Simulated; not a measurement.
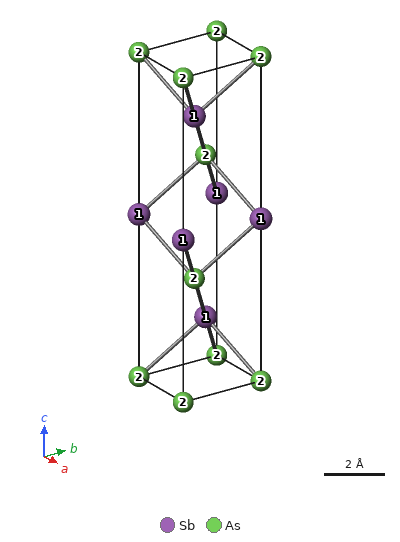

Figure 1. The input geometry (ball-and-stick view of the cell 3 times as large as that of the calculation, set on its symmetry axes, seen slightly off an axis; atoms are numbered from 1 in the order of the input). An atom can appear more than once, as a periodic image. Near neighbours in the periodic cell (some may lie outside the picture): Sb has 6 As at 3.03 Å; As has 6 Sb at 3.03 Å.

**SbAs: single-point calculation**

The run: single-point calculation of SbAs (R-3m, 2 atoms in the cell). Method and program: DFT r2SCAN, scalar-relativistic, plane waves, PAW, no spin polarisation.

The structure derives from an entry of the Crystallography Open Database. It belongs to a series of runs on one base structure; here: strain +0.030 along x and y, +0.030 along z, atoms carried along. Figures and captions count atoms from 1; the log counts them from 0 in places.

## The input
```yaml
crystal:
  lattice:
    - [2.0731313263, 1.1969229293, 3.7206999]
    - [-2.0731313263, 1.1969229293, 3.7206999]
    - [0.0, -2.3938458587, 3.7206999]
  atoms:
    - { symbol: Sb, position: [0.5, 0.5, 0.5] }
    - { symbol: As, position: [0.0, 0.0, 0.0] }
basis:
  ecutwfc: 500
kpoints:
  mp_grid: { grid: [12, 12, 12] }
hamiltonian:
  xc: r2scan
scf:
  occupations: { method: gaussian, width: 0.15 }
output:
  forces: true
  stress: true
  eigenvalues: true
```

Hardware: 1 thread of Arm Neoverse V1, 24 GiB of memory available, shared host.

Command:
```bash
dft run input.yaml --threads 1 --pin off --max-ram 2560MiB --backend cpu --events-out ev --progress --plain --runs-dir out
```

## What the program printed
```
Engine: dft, aarch64-unknown-linux-gnu
Pseudopotentials: kind: paw
Pseudopotential: Sb, paw, valence charge 15, recommended cutoff 500 eV (meta_gga), Sb.paw
Pseudopotential: As, paw, valence charge 15, recommended cutoff 500 eV (meta_gga), As.paw
Functional definition: r2SCAN
  parameter k0 = 0.174
  parameter k1 = 0.065
  parameter a1 = 4.9479
  exchange = r2scan_x(k0 = k0, k1 = k1, a1 = a1)
  correlation = r2scan_c
Crystal: 2 atoms, lattice volume = 55.395 Å³
Basis set: ecut = 500 eV, 1405 PW (Γ), exchange–correlation on 144×144×144 points (64 copies of the dense FFT grid, shifted against one another)
Bands: 19, of which v1, the nominal top of the filled ones, is band 15 counted from 1 (14 counted from 0)
Symmetry: 12 space group operations
Space group: R-3m (ITA 166), of the structure as read, at distance tolerance 3.8e-5 Å
k-points: 189 of 1728
Non-local potential: Sb, projectors of the file, l = 0: 2, l = 1: 2, l = 2: 2, l = 3: 2
Non-local potential: As, projectors of the file, l = 0: 2, l = 1: 2, l = 2: 3, l = 3: 1
PAW form: soft (Blöchl's): semilocal exchange-correlation on the pseudo side does not see the compensation charge
PAW frozen core: Sb, regenerated for the run's functional (the file was generated under x = pbe(κ = 0.804, μ = 0.2195149727645171), c = pbe(β = 0.06672455060314922))
PAW frozen core: As, regenerated for the run's functional (the file was generated under x = pbe(κ = 0.804, μ = 0.2195149727645171), c = pbe(β = 0.06672455060314922))
PAW one-centre angular grid: Sb, 590 points (default); XC on 160 Gauss nodes
PAW one-centre angular grid: As, 590 points (default); XC on 160 Gauss nodes
Initial density: superposition of atomic densities (neutral atoms: chi_scale 0, normalization atom), corrected by the library's trained network
Initial wavefunctions: pseudopotential atomic-orbital guess
Functional: x = r2scan, c = r2scan; τ floored in thin density (d = 2e-4 eV/Å³)
SCF iter   1: F=—  HF=-11363.337093 eV  |F-HF|=—  |Δ(HF+E_count)|=         —  Δρ=4.50e-3  dr2=1.31e-2  dr2_τ=9.57e-4  ethr=1.77e-3  ⟨swp⟩=5.4  Hψ=17148  notcnv=0
preconditioner: auto → Kerker (q_TF=auto, 2.463 Å⁻¹)  [metal: Δε(μ)=0.006 eV  Ē_g=9.220 eV  σ=0.150 eV  W_gap=0.02  n_scr=14 (ndim 8)  ℏωp=15.8 eV  f_vac=0.004  D(μ)=0.90/eV (n_scr^D=2)]
SCF iter   2: F=—  HF=-11363.340342 eV  |F-HF|=—  |Δ(HF+E_count)|=   3.25e-3  Δρ=2.32e-3  dr2=2.50e-3  dr2_τ=4.52e-5  ethr=4.38e-5  ⟨swp⟩=2.0  Hψ=7749  notcnv=0
SCF iter   3: F=—  HF=-11363.340432 eV  |F-HF|=—  |Δ(HF+E_count)|=   9.01e-5  Δρ=1.12e-3  dr2=6.06e-4  dr2_τ=8.41e-6  ethr=8.35e-6  ⟨swp⟩=1.0  Hψ=3591  notcnv=0
SCF iter   4: F=—  HF=-11363.340507 eV  |F-HF|=—  |Δ(HF+E_count)|=   7.44e-5  Δρ=2.59e-4  dr2=4.45e-5  dr2_τ=4.53e-7  ethr=2.02e-6  ⟨swp⟩=2.0  Hψ=4067  notcnv=0
SCF iter   5: F=—  HF=-11363.340522 eV  |F-HF|=—  |Δ(HF+E_count)|=   1.49e-5  Δρ=6.98e-5  dr2=4.17e-6  dr2_τ=3.84e-8  ethr=1.48e-7  ⟨swp⟩=2.1  Hψ=4268  notcnv=0
SCF iter   6: F=—  HF=-11363.340522 eV  |F-HF|=—  |Δ(HF+E_count)|=   2.96e-8  Δρ=2.71e-5  dr2=5.82e-7  dr2_τ=3.09e-9  ethr=1.39e-8  ⟨swp⟩=2.6  Hψ=5261  notcnv=0
SCF iter   7: F=-11363.340522 eV  HF=-11363.340522 eV  |F-HF|=1.67e-8  |Δ(HF+E_count)|=   2.84e-8  Δρ=7.57e-6  dr2=4.47e-8  dr2_τ=5.65e-10  ethr=3.33e-10  ⟨swp⟩=6.1  Hψ=15775  notcnv=0
SCF 1 converged in 7 iterations: F = -11363.340522 eV  dr2 = 4.47e-8
  greatest PAW one-centre occupation: 0.999 electrons in one spin orbital (limit 2), on the As atom at site 1 (counted from 0), in its partial waves of l = 2
```

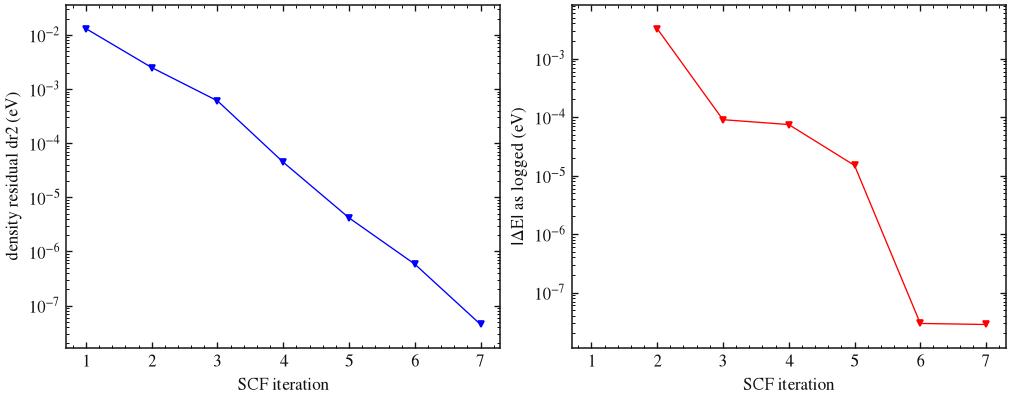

Figure 2. Convergence of the self-consistent field: density residual dr2 and size of the energy change against the SCF iteration. The residual falls at every step.

```
SCF converged after 7 iterations
Free energy (F): -11363.340522 eV
Harris-Foulkes:  -11363.340522 eV  (|F-HF|=1.67e-8)
Internal energy: -11363.330139 eV  (E = F + TS)
E sigma→0 (E₀):  -11363.335331 eV
Entropy (-TS):   -0.010382 eV (-5.191 meV/atom)
Fermi energy:    8.855116 eV
--- Per-component energies (eV) ---
  E_band       = -453.714921
  E_kinetic    = 304.541825
  E_local      = -3348.699331  (includes V_loc(G=0)·N_el)
  E_nonlocal   = -308.225472
  E_hartree    = 1677.963323
  E_xc         = -199.464786
  E_vxc        = -184.478456  (∫ρ·V_xc dr)
  E_paw        = -6448.149846  (= ΣΔE_a)
  E_vpaw       = -284.158690  (= ΣTr[D̂ρ^β])
  E_aug_tail   = -0.000007  (compensation charges beyond the density's cutoff)
  E_vtau       = 11.386171  (kinetic-family band-sum trace: ∫τ·v_τ [+ j·A + Jᵃ·Aᵃ] dr)
  E_ewald      = -3040.344475
  E_core_change = -0.951371  (= ΣΔE_core)
  E_smearing   = -0.010382  (= −TS)
  E_closure    = 0.000000  (closes the sum)
  Σ components = -11363.340522   (vs F -11363.340522, Δ=0.00e0)
--- Forces (eV/Å), atoms counted from 1 ---
  atom   1  Sb     0.00000000    -0.00000000    -0.00000000
  atom   2  As     0.00000000    -0.00000000     0.00000000
  max |Σ_I F_I| component: 1.64e-29 eV/Å
--- Stress (GPa, compression-positive) ---
       -5.523290      -0.000000       0.000000
        0.000000      -5.523290       0.000000
        0.000000       0.000000     -10.024352
  P = ⅓ Tr σ = -7.0236 GPa (-70.236 kbar)
--- Band table (eV; the first three rows and the last of 189) ---
  k-point 0: bands = ["-27.5196", "-27.5164", "-27.5164", "-27.4963", "-27.4963", "-21.2078", "-21.2034", "-21.2034", "-21.2018", "-21.2018", "-4.4334", "3.2159", "6.4427", "7.5517", "7.5517", "12.2715", "12.2715", "12.7741", "14.1989"]
  k-point 1: bands = ["-27.5195", "-27.5164", "-27.5164", "-27.4963", "-27.4963", "-21.2076", "-21.2033", "-21.2031", "-21.2020", "-21.2019", "-4.3540", "2.9550", "6.5175", "7.5541", "7.6030", "11.9389", "11.9418", "12.3915", "14.4121"]
  k-point 2: bands = ["-27.5194", "-27.5164", "-27.5164", "-27.4963", "-27.4961", "-21.2069", "-21.2033", "-21.2030", "-21.2025", "-21.2012", "-4.1176", "2.2856", "6.6722", "7.5723", "7.7553", "11.1589", "11.2078", "11.6341", "14.8746"]
  k-point 188: bands = ["-27.5193", "-27.5159", "-27.5159", "-27.4962", "-27.4962", "-21.2063", "-21.2044", "-21.2044", "-21.2006", "-21.2006", "-2.4608", "-1.3391", "8.3892", "8.3892", "9.1940", "9.1940", "9.3789", "10.0185", "17.7737"]
```

## Results in brief

| quantity | value |
| --- | --- |
| outcome | converged |
| space group (tolerance 0.01 Å) | R-3m (166) |
| electrons treated | 30 |
| free energy | −11363.3405 eV |
| Fermi energy | 8.855 eV |
| gap on the k-point mesh | none (metallic) |
| pressure | −7.02 GPa |
| largest force (length of the vector) | under 0.001 eV/Å |
| wall time | 26 s |
| peak memory | 0.68 GiB |
